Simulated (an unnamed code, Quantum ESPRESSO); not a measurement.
# AlN (P6_3mc): Raman and infrared activity, part 2 of 4

Aim: Raman and infrared lines of AlN (P6_3mc).

Quantum ESPRESSO 8.0 development, patched; DFT LDA, scalar-relativistic, plane waves, PseudoDojo norm-conserving pseudopotentials.

So far. Step 2 (A first look): A gap of 4.3 eV opens on this mesh, so the crystal is taken as an insulator; the start stands at -6.3 GPa. Step 4 (Ground state): The cell stands at -0.13 GPa, close enough for phonons. The relaxed cell has a = 3.081, c = 4.930 Å (conventional setting).

The database entry behind the starting cell differs from later determinations by our own check (inner coordinate u about 0.002 short), so it need not match the best structure at ambient conditions.

## Step 5: Linear response at Γ

At q = 0 one unit cell holds all displacements; symmetry groups them into irreducible representations that are solved one by one. The response to a field gives ε∞ and the Born charges, which polar modes need. Third-order response adds the Raman tensors.

ph.in

```
phonons
&INPUTPH
  prefix = 'x'
  outdir = './tmp'
  fildyn = 'g.dyn'
  tr2_ph = 1.0d-18
  epsil  = .true.
  lraman = .true.
  elop   = .true.
/
0.000000000 0.000000000 0.000000000
```

Launch:

```sh
$ OMP_NUM_THREADS=1 mpirun -n 8 ph.x -nk 8 -in ph.in > ph.out
```

The program printed:

```text
[banners, grids, parts of the stress and lines that vanish by symmetry left out]
[banner, memory and clock lines left out]
Program PHONON v.8.0dev

[...]
(   1q-points):
[...]
Exchange-correlation= PW
                           (   1   4   0   0   0   0   0)
[...]
kinetic-energy cut-off    =      72.0000  Ry
     charge density cut-off    =     288.0000  Ry
     convergence threshold     =      1.0E-18
[...]
Exchange-correlation= PW
                           (   1   4   0   0   0   0   0)
[...]
q = (   0.0000000   0.0000000   0.0000000 )
     13 Sym.Ops. (with q -> -q+G )
     G cutoff =  247.2231  (  22539 G-vectors)     FFT grid: ( 32, 32, 54)
     number of k points=    36
[...]
Mode symmetry, C_6v (6mm)  point group:
[...]
Dielectric constant
[...]
End of electric fields calculation
          Dielectric constant in cartesian axis
          (       4.347017245      -0.000000000       0.000000000 )
          (      -0.000000000       4.347017246       0.000000000 )
          (       0.000000000      -0.000000000       4.562657342 )
          Effective charges (d Force / dE) in cartesian axis without acoustic sum rule applied (asr)
           atom    1  Al    Mean Z*:        2.56195
      Ex  (        2.50786       -0.00000       -0.00000 )
      Ey  (       -0.00000        2.50786       -0.00000 )
      Ez  (        0.00000        0.00000        2.67013 )
           atom    2  Al    Mean Z*:        2.56195
      Ex  (        2.50786        0.00000       -0.00000 )
      Ey  (       -0.00000        2.50786        0.00000 )
      Ez  (       -0.00000       -0.00000        2.67013 )
           atom    3  N     Mean Z*:       -2.56209
      Ex  (       -2.50843       -0.00000        0.00000 )
      Ey  (        0.00000       -2.50843        0.00000 )
      Ez  (        0.00000        0.00000       -2.66941 )
           atom    4  N     Mean Z*:       -2.56209
      Ex  (       -2.50843       -0.00000        0.00000 )
      Ey  (        0.00000       -2.50843       -0.00000 )
      Ez  (        0.00000        0.00000       -2.66941 )
          Effective charges Sum: Mean:       -0.00028
[...]
Effective charges (d Force / dE) in cartesian axis with asr applied:
           atom    1  Al    Mean Z*:        2.56202
[...]
atom    2  Al    Mean Z*:        2.56202
[...]
atom    3  N     Mean Z*:       -2.56202
[...]
atom    4  N     Mean Z*:       -2.56202
[...]
Dielectric constant from finite-differences
          (       4.346968403      -0.000000000       0.000000000 )
          (      -0.000000000       4.346968404      -0.000000000 )
          (       0.000000000      -0.000000000       4.562653893 )
[...]
(      -0.000000000      -0.000000000      -0.063991346 )
          (      -0.000000000      -0.000000000       0.000000000 )
          (      -0.063991346       0.000000000       0.000000000 )
          (      -0.000000000      -0.000000000      -0.000000000 )
          (      -0.000000000      -0.000000000      -0.063991346 )
          (      -0.000000000      -0.063991346       0.000000000 )
          (      -0.063991346      -0.000000000      -0.000000000 )
          (      -0.000000000      -0.063991346       0.000000000 )
[...]
(      -0.000000000       0.260742480      -0.172103845 )
          (      -0.000000000      -0.172103845       0.000000000 )
          (      -0.192482502       0.000000000       0.000000000 )
          (       0.000000000      -0.192482503       0.000000000 )
          (       0.000000000       0.000000000       0.414150123 )
[...]
Representation #   1 mode #   1
[...]
End of self-consistent calculation
     Convergence has been achieved
     Representation #   2 mode #   2
[...]
End of self-consistent calculation
     Convergence has been achieved
     Representation #   3 mode #   3
[...]
End of self-consistent calculation
     Convergence has been achieved
     Representation #   4 mode #   4
[...]
End of self-consistent calculation
     Convergence has been achieved
     Representation #   5 modes #   5   6
[...]
End of self-consistent calculation
     Convergence has been achieved
     Representation #   6 modes #   7   8
[...]
End of self-consistent calculation
     Convergence has been achieved
     Representation #   7 modes #   9  10
[...]
End of self-consistent calculation
     Convergence has been achieved
     Representation #   8 modes #  11  12
[...]
End of self-consistent calculation
     Convergence has been achieved
[...]
Dielectric constant in cartesian axis
          (       4.347017245      -0.000000000       0.000000000 )
          (      -0.000000000       4.347017246       0.000000000 )
          (       0.000000000      -0.000000000       4.562657342 )
          Effective charges (d Force / dE) in cartesian axis without acoustic sum rule applied (asr)
           atom    1  Al    Mean Z*:        2.56195
      Ex  (        2.50786       -0.00000       -0.00000 )
      Ey  (       -0.00000        2.50786       -0.00000 )
      Ez  (        0.00000        0.00000        2.67013 )
           atom    2  Al    Mean Z*:        2.56195
      Ex  (        2.50786        0.00000       -0.00000 )
      Ey  (       -0.00000        2.50786        0.00000 )
      Ez  (       -0.00000       -0.00000        2.67013 )
           atom    3  N     Mean Z*:       -2.56209
      Ex  (       -2.50843       -0.00000        0.00000 )
      Ey  (        0.00000       -2.50843        0.00000 )
      Ez  (        0.00000        0.00000       -2.66941 )
           atom    4  N     Mean Z*:       -2.56209
      Ex  (       -2.50843       -0.00000        0.00000 )
      Ey  (        0.00000       -2.50843       -0.00000 )
      Ez  (        0.00000        0.00000       -2.66941 )
          Effective charges Sum: Mean:       -0.00028
[...]
Effective charges (d Force / dE) in cartesian axis with asr applied:
           atom    1  Al    Mean Z*:        2.56202
[...]
atom    2  Al    Mean Z*:        2.56202
[...]
atom    3  N     Mean Z*:       -2.56202
[...]
atom    4  N     Mean Z*:       -2.56202
[...]
q = (    0.000000000   0.000000000   0.000000000 )
[...]
freq (    1) =      -0.019434 [THz] =      -0.648263 [cm-1]
     freq (    2) =      -0.015701 [THz] =      -0.523714 [cm-1]
     freq (    3) =      -0.015701 [THz] =      -0.523714 [cm-1]
     freq (    4) =       7.242746 [THz] =     241.592002 [cm-1]
     freq (    5) =       7.242746 [THz] =     241.592002 [cm-1]
     freq (    6) =      16.649920 [THz] =     555.381553 [cm-1]
     freq (    7) =      18.772968 [THz] =     626.198793 [cm-1]
     freq (    8) =      20.212816 [THz] =     674.226984 [cm-1]
     freq (    9) =      20.212816 [THz] =     674.226984 [cm-1]
     freq (   10) =      20.525571 [THz] =     684.659366 [cm-1]
     freq (   11) =      20.525571 [THz] =     684.659366 [cm-1]
     freq (   12) =      22.103761 [THz] =     737.302100 [cm-1]
[...]
Mode symmetry, C_6v (6mm)  point group:
     freq (   1-   1) =         -0.6  [cm-1]   --> A_1             I+R
     freq (   2-   3) =         -0.5  [cm-1]   --> E_1             I+R
     freq (   4-   5) =        241.6  [cm-1]   --> E_2             R
     freq (   6-   6) =        555.4  [cm-1]   --> B_1
     freq (   7-   7) =        626.2  [cm-1]   --> A_1             I+R
     freq (   8-   9) =        674.2  [cm-1]   --> E_2             R
     freq (  10-  11) =        684.7  [cm-1]   --> E_1             I+R
     freq (  12-  12) =        737.3  [cm-1]   --> B_1
```

This step gave:

- miss of the charge sum rule: 0.001440 e
- largest acoustic frequency at the zone centre before the sum rule: -0.65 cm⁻¹
- highest optical zone-centre mode (no LO-TO term): 737.3 cm⁻¹
- lowest optical zone-centre mode: 241.6 cm⁻¹
- mean high-frequency dielectric constant: 4.419
- largest Born charge in size (third of the trace): 2.562 e

Born charge (rows field, columns displacement), before the sum rule (e), principal values of the symmetric part by kind of site:

```
atom  atoms with these values    low  middle   high   mean
 Al1                        2   2.51    2.51   2.67   2.56
  N3                        2  -2.67   -2.51  -2.51  -2.56
```

In full for Al1:

```
2.51 0.00 0.00
0.00 2.51 0.00
0.00 0.00 2.67
```

High-frequency dielectric tensor:

```
4.35 0.00 0.00
0.00 4.35 0.00
0.00 0.00 4.56
```

The acoustic modes at Γ come out as far as 0.7 cm⁻¹ from zero, where they should vanish, a small numerical error; the Born charges miss their sum rule by 0.0014 e, which is good.

## Step 6: Zone-centre analysis

A rigid shift of the crystal must cost nothing, but grids and finite bases break this; the acoustic sum rule is imposed before the matrix is diagonalised again. With Born charges the intensities follow, and the static dielectric tensor.

dynmat.in

```
&INPUT
  fildyn = 'g.dyn'
  asr    = 'crystal'
  fileig = 'dynmat.eig'
  lperm  = .true.
/
```

Launch:

```sh
$ dynmat.x -in dynmat.in > dynmat.out
```

The program printed:

```text
[banner, memory and clock lines left out]
Program DYNMAT v.8.0dev

     Reading Dynamical Matrix from file g.dyn
     ...Force constants read
     ...epsilon and Z* read
     ...Raman cross sections read
     Acoustic Sum Rule: || Z*(ASR) - Z*(orig)|| =    1.076731E-03
     Acoustic Sum Rule: ||dyn(ASR) - dyn(orig)||=    1.601515E-06
     A direction for q was not specified:TO-LO splitting will be absent

     Polarizability (A^3 units)
     multiply by 0.467370 for Clausius-Mossotti correction (not under assume_isolated = 'mt')
        10.792295   -0.000000    0.000000
        -0.000000   10.792295   -0.000000
         0.000000    0.000000   11.487616

     IR activities are in (D/A)^2/amu units
     Raman activities are in A^4/amu units
     multiply Raman by 0.047714 for Clausius-Mossotti correction (not under assume_isolated = 'mt')

# mode   [cm-1]    [THz]      IR          Raman   depol.fact
    1      0.00    0.0000    0.0000         0.0000    0.6875
    2      0.00    0.0000    0.0000         0.0000    0.7484
    3      0.00    0.0000    0.0000         0.0000    0.6877
    4    241.59    7.2427    0.0000         0.0575    0.7500
    5    241.59    7.2427    0.0000         0.0575    0.7500
    6    555.38   16.6499    0.0000         0.0000    0.7493
    7    626.20   18.7730   35.6696        20.8181    0.7478
    8    674.23   20.2128    0.0000         9.6972    0.7500
    9    674.23   20.2128    0.0000         9.6972    0.7500
   10    684.66   20.5256   31.4814         5.0060    0.7500
   11    684.66   20.5256   31.4814         5.0060    0.7500
   12    737.30   22.1038    0.0000         0.0000    0.7484

Electronic dielectric permittivity tensor (relative, adimensional)
         4.347017   -0.000000    0.000000
        -0.000000    4.347017   -0.000000
         0.000000    0.000000    4.562657

 ... with zone-center polar mode contributions
         7.882044   -0.000000    0.000000
        -0.000000    7.882044    0.000000
         0.000000    0.000000    9.350725

)
[end of the log left out, with the tail of the file of modes that dynmat.x writes under the same name]
```

Read from the output:

* mean static dielectric constant: 8.372

Unit eigenvectors of the mass-weighted matrix after the sum rule; no LO-TO term. Modes at Γ, with each element's share of the kinetic energy:

```csv
mode,frequency (cm⁻¹),symmetry,Al %,N %
1,0.0,acoustic,66,34
2,0.0,acoustic,66,34
3,0.0,acoustic,66,34
4,241.6,E2,71,29
5,241.6,E2,71,29
6,555.4,B1,100,0
7,626.2,A1,34,66
8,674.2,E2,29,71
9,674.2,E2,29,71
10,684.7,E1,34,66
11,684.7,E1,34,66
12,737.3,B1,0,100
```

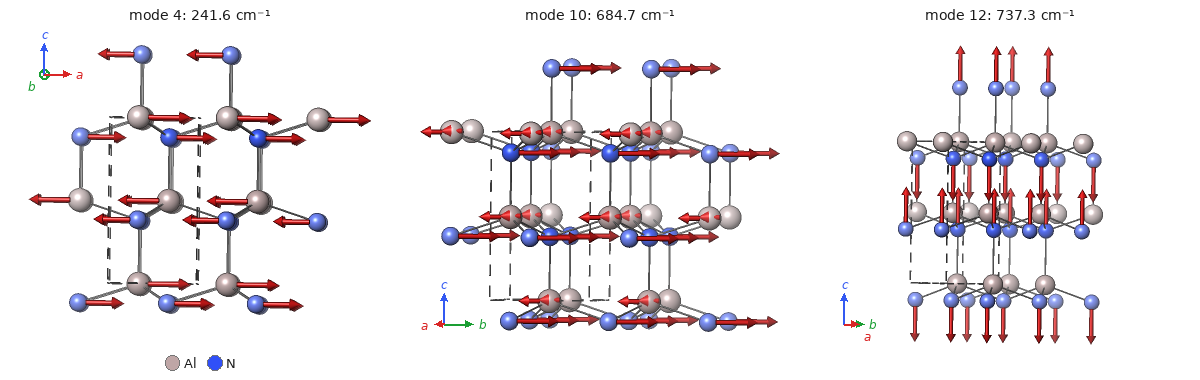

Displacement patterns of modes 4, 10 and 12 at Γ; arrows are exaggerated. 2×2×1 cells are drawn. Some periodic images of atoms are drawn too.

Degenerate modes summed, no LO-TO term. Infrared lines, with heights relative to the strongest:

```
position (cm⁻¹)  lines merged  label  IR intensity, relative
            242             2     E2                     0.0
            555             1     B1                     0.0
            626             1     A1                      57
            674             2     E2                     0.0
            685             2     E1                     100
            737             1     B1                     0.0
```

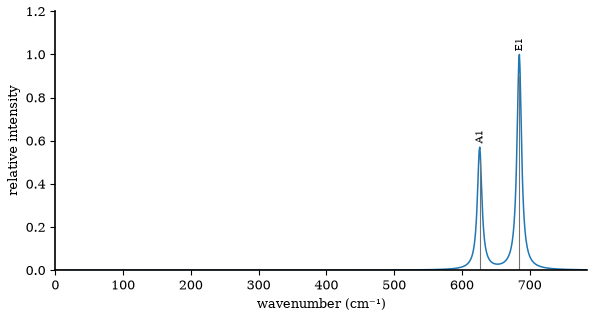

The infrared spectrum, broadened with Lorentzians of width 8 cm⁻¹; bars mark the lines.

Degenerate modes summed. Raman lines, with heights relative to the strongest:

| position (cm⁻¹) | lines merged | label | Raman activity, relative |
| --- | --- | --- | --- |
| 242 | 2 | E2 | 0.6 |
| 555 | 1 | B1 | 0.0 |
| 626 | 1 | A1 | 100 |
| 674 | 2 | E2 | 93 |
| 685 | 2 | E1 | 48 |
| 737 | 1 | B1 | 0.0 |

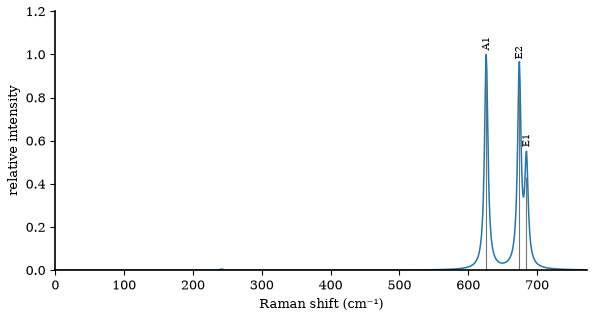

The Raman spectrum, broadened with Lorentzians of width 6 cm⁻¹; bars mark the lines.

Static dielectric tensor (ions relaxed, fixed cell):

```
7.88 0.00 0.00
0.00 7.88 0.00
0.00 0.00 9.35
```

The rule moves no optical mode by more than 0.1 cm⁻¹.

## Step 7: Sum rules set otherwise: a sum rule for molecules or wires on a crystal

This rule also removes rotations, which suits wires and not a crystal; it is tried to see the harm.

dynmat.in

```
&INPUT
  fildyn = 'g.dyn'
  asr    = 'one-dim'
  fileig = 'dynmat.eig'
  lperm  = .true.
/
```

Launch:

```sh
$ dynmat.x -in dynmat.in > dynmat.out
```

The program printed:

```text
[banner, memory and clock lines left out]
Program DYNMAT v.8.0dev

     Reading Dynamical Matrix from file g.dyn
     ...Force constants read
     ...epsilon and Z* read
     ...Raman cross sections read
asr rotation axis in 1D system=    3
     For the rotational sum rules    3 atoms are taken in another cell, next to their neighbours
     Acoustic Sum Rule: || Z*(ASR) - Z*(orig)|| =    1.076731E-03
     Acoustic Sum Rule: ||dyn(ASR) - dyn(orig)||=    5.635852E-01
     Message from routine dynmat:
     WARNING: the charges keep any dipole. Ignore the strengths of the modes set to zero; with q typed a rigid rotation may get a frequency
     A direction for q was not specified:TO-LO splitting will be absent

     Polarizability (A^3 units)
     multiply by 0.467370 for Clausius-Mossotti correction (not under assume_isolated = 'mt')
        10.792295   -0.000000    0.000000
        -0.000000   10.792295   -0.000000
         0.000000    0.000000   11.487616

     IR activities are in (D/A)^2/amu units
     Raman activities are in A^4/amu units
     multiply Raman by 0.047714 for Clausius-Mossotti correction (not under assume_isolated = 'mt')

# mode   [cm-1]    [THz]      IR          Raman   depol.fact
    1     -0.00   -0.0000    2.9757         0.7656    0.7500
    2     -0.00   -0.0000    0.2202         0.0567    0.7500
    3      0.00    0.0000    9.2551         2.3862    0.7500
    4      0.00    0.0000    0.2339         0.0602    0.7500
    5    243.32    7.2945    0.1728         0.1633    0.7500
    6    459.57   13.7776   10.1220         2.9128    0.7500
    7    555.38   16.6499    0.0000         0.0000    0.7494
    8    626.20   18.7730   35.6696        20.8181    0.7478
    9    676.62   20.2846    7.1717         8.6287    0.7500
   10    684.66   20.5256   31.4814         5.0060    0.7500
   11    687.66   20.6157    1.3300         9.5420    0.7500
   12    737.30   22.1038    0.0000         0.0000    0.7500

Electronic dielectric permittivity tensor (relative, adimensional)
         4.347017   -0.000000    0.000000
        -0.000000    4.347017   -0.000000
         0.000000    0.000000    4.562657

 ... with zone-center polar mode contributions
         7.882044   -0.000000   -0.000000
        -0.000000    7.995880   -0.000000
        -0.000000   -0.000000    9.350725

[end of the log left out, with the tail of the file of modes that dynmat.x writes under the same name]
```

The program raised no error, yet the settings are not those of a careful run.

The fault: a sum rule for molecules or wires on a crystal; 1 optical mode is projected out to zero frequency, as if it were a rotation.

For a crystal the rule has to be 'simple' or 'crystal'.

Zone-centre frequencies as printed; negative means imaginary. Modes:

```csv
mode,frequency (cm⁻¹)
1,0
2,0
3,0
4,0
5,243.3
6,459.6
7,555.4
8,626.2
9,676.6
10,684.7
11,687.7
12,737.3
```

## Step 8: Sum rules set otherwise (asr simple)

The rule can be imposed in more than one way; the choices should agree where the raw error is small.

dynmat.in

```
&INPUT
  fildyn = 'g.dyn'
  asr    = 'simple'
  fileig = 'dynmat.eig'
  lperm  = .true.
/
```

Launch:

```sh
$ dynmat.x -in dynmat.in > dynmat.out
```

The program printed:

```text
[banner, memory and clock lines left out]
Program DYNMAT v.8.0dev

     Reading Dynamical Matrix from file g.dyn
     ...Force constants read
     ...epsilon and Z* read
     ...Raman cross sections read
     A direction for q was not specified:TO-LO splitting will be absent

     Polarizability (A^3 units)
     multiply by 0.467370 for Clausius-Mossotti correction (not under assume_isolated = 'mt')
        10.792295   -0.000000    0.000000
        -0.000000   10.792295   -0.000000
         0.000000    0.000000   11.487616

     IR activities are in (D/A)^2/amu units
     Raman activities are in A^4/amu units
     multiply Raman by 0.047714 for Clausius-Mossotti correction (not under assume_isolated = 'mt')

# mode   [cm-1]    [THz]      IR          Raman   depol.fact
    1     -0.00   -0.0000    0.0000         0.0000    0.7474
    2     -0.00   -0.0000    0.0000         0.0000    0.7495
    3      0.00    0.0000    0.0000         0.0000    0.6855
    4    241.59    7.2428    0.0000         0.0575    0.7500
    5    241.59    7.2428    0.0000         0.0575    0.7500
    6    555.38   16.6499    0.0000         0.0000    0.7482
    7    626.20   18.7730   35.6696        20.8181    0.7478
    8    674.23   20.2128    0.0000         9.6972    0.7500
    9    674.23   20.2128    0.0000         9.6972    0.7500
   10    684.66   20.5256   31.4814         5.0060    0.7500
   11    684.66   20.5256   31.4814         5.0060    0.7500
   12    737.30   22.1038    0.0000         0.0000    0.7423

Electronic dielectric permittivity tensor (relative, adimensional)
         4.347017   -0.000000    0.000000
        -0.000000    4.347017   -0.000000
         0.000000    0.000000    4.562657

 ... with zone-center polar mode contributions
         7.882042    0.000000   -0.000000
         0.000000    7.882042    0.000000
        -0.000000    0.000000    9.350719

[end of the log left out, with the tail of the file of modes that dynmat.x writes under the same name]
```

Zone-centre frequencies as printed; negative means imaginary. Modes:

| mode | frequency (cm⁻¹) |
| --- | --- |
| 1 | 0 |
| 2 | 0 |
| 3 | 0 |
| 4 | 241.6 |
| 5 | 241.6 |
| 6 | 555.4 |
| 7 | 626.2 |
| 8 | 674.2 |
| 9 | 674.2 |
| 10 | 684.7 |
| 11 | 684.7 |
| 12 | 737.3 |

Against the first rule no mode moves by more than 0.1 cm⁻¹.

## Step 9: The LO-TO splitting (1 0 0)

A longitudinal polar mode sets up a macroscopic field that stiffens it; the term hangs on the direction from which q goes to zero.

dynmat.in

```
&INPUT
  fildyn = 'g.dyn'
  asr    = 'crystal'
  fileig = 'dynmat.eig'
  q(1)   = 1.0
  q(2)   = 0.0
  q(3)   = 0.0
/
```

Launch:

```sh
$ dynmat.x -in dynmat.in > dynmat.out
```

The program printed:

```text
[banner, memory and clock lines left out]
Program DYNMAT v.8.0dev

     Reading Dynamical Matrix from file g.dyn
     ...Force constants read
     ...epsilon and Z* read
     ...Raman cross sections read
     Acoustic Sum Rule: || Z*(ASR) - Z*(orig)|| =    1.076731E-03
     Acoustic Sum Rule: ||dyn(ASR) - dyn(orig)||=    1.601515E-06

     Polarizability (A^3 units)
     multiply by 0.467370 for Clausius-Mossotti correction (not under assume_isolated = 'mt')
        10.792295   -0.000000    0.000000
        -0.000000   10.792295   -0.000000
         0.000000    0.000000   11.487616

     IR activities are in (D/A)^2/amu units
     Raman activities are in A^4/amu units
     multiply Raman by 0.047714 for Clausius-Mossotti correction (not under assume_isolated = 'mt')

# mode   [cm-1]    [THz]      IR          Raman   depol.fact
    1     -0.00   -0.0000    0.0000         0.0000    0.6856
    2      0.00    0.0000    0.0000         0.0000    0.7113
    3      0.00    0.0000    0.0000         0.0000    0.7490
    4    241.59    7.2427    0.0000         0.0575    0.7500
    5    241.59    7.2427    0.0000         0.0575    0.7500
    6    555.38   16.6499    0.0000         0.0000    0.7479
    7    626.20   18.7730   35.6696        20.8181    0.7478
    8    674.23   20.2128    0.0000         9.6972    0.7500
    9    674.23   20.2128    0.0000         9.6972    0.7500
   10    684.66   20.5256   31.4814         5.0060    0.7500
   11    737.30   22.1038    0.0000         0.0000    0.7036
   12    921.93   27.6388   31.4814         5.0060    0.7500

[end of the log left out, with the tail of the file of modes that dynmat.x writes under the same name]
```

This step gave:

```
highest mode moved by the LO-TO term : 921.9 cm⁻¹
```

Zone-centre frequencies as printed; negative means imaginary. Modes:

```
mode  frequency (cm⁻¹)
   1                 0
   2                 0
   3                 0
   4             241.6
   5             241.6
   6             555.4
   7             626.2
   8             674.2
   9             674.2
  10             684.7
  11             737.3
  12             921.9
```

The field moves one mode, from 685 to 922 cm⁻¹; the others stay.

(Part 2 of 4 ends here.)

[Host names and launcher messages were left out of these logs when they were recorded.]

[Logs are printed without paths, hosts, clocks, repeated set-up lines and the standing remarks that a program may print on its own settings, such as how far it seeks lower states.]

[Hosts, paths, dates, database ids (printed as entryN), source tags and the programs' standing remarks are cut or masked in the printed files.]
